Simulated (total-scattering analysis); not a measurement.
# The diamond-type solid solution Si₀.₆₇Ge₀.₃₃ on heating

512 atoms of the diamond-type solid solution Si₀.₆₇Ge₀.₃₃ were heated step by step at zero pressure. The method: classical molecular dynamics, Tersoff potential (Tersoff, Phys. Rev. B 39, 5566 (1989)). Each point is an average over 5.2 ps; the energy holds the mean potential energy and 3/2 kT of motion. The run at 3250 K is left out, neither a sound crystal nor a full liquid.

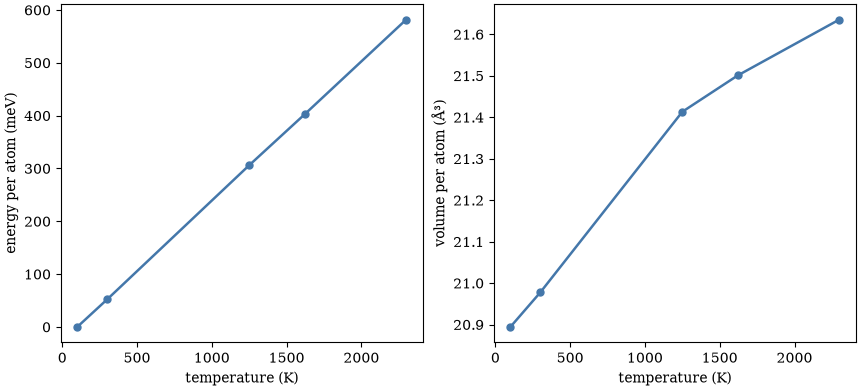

In the crystal the energy rises in a nearly straight line. Up to 1250 K its slope is 3.09 k per atom (k is Boltzmann's constant). Classical mechanics gives 3 k for atoms on harmonic springs, half in motion and half in the springs: the rule of Dulong and Petit. Quantum effects, which this run leaves out, would lower it at low temperature. The volume per atom grows with it. A straight line up to 1250 K means a linear expansion coefficient of 7.2 × 10⁻⁶ per K (a third of the relative slope of the volume). That is this potential's value, not a measured one. None of the runs shown melted in its few picoseconds. A small perfect crystal without a surface can be heated well beyond its melting point before it melts.

```
T (K)    state  energy from the first point (meV/atom)  volume (Å³/atom)
  100  crystal                                     0.0            20.894
  300  crystal                                    52.2            20.978
 1250  crystal                                   306.1            21.413
 1620  crystal                                   402.4            21.501
 2300  crystal                                   582.0            21.636
```

Values given without a source come from calculations.

Run time: 44 s on 1 thread of Intel Xeon Platinum 8488C (Sapphire Rapids), shared host (LAMMPS, dynamics of 58500 steps in all, Si343Ge169, 512 atoms).
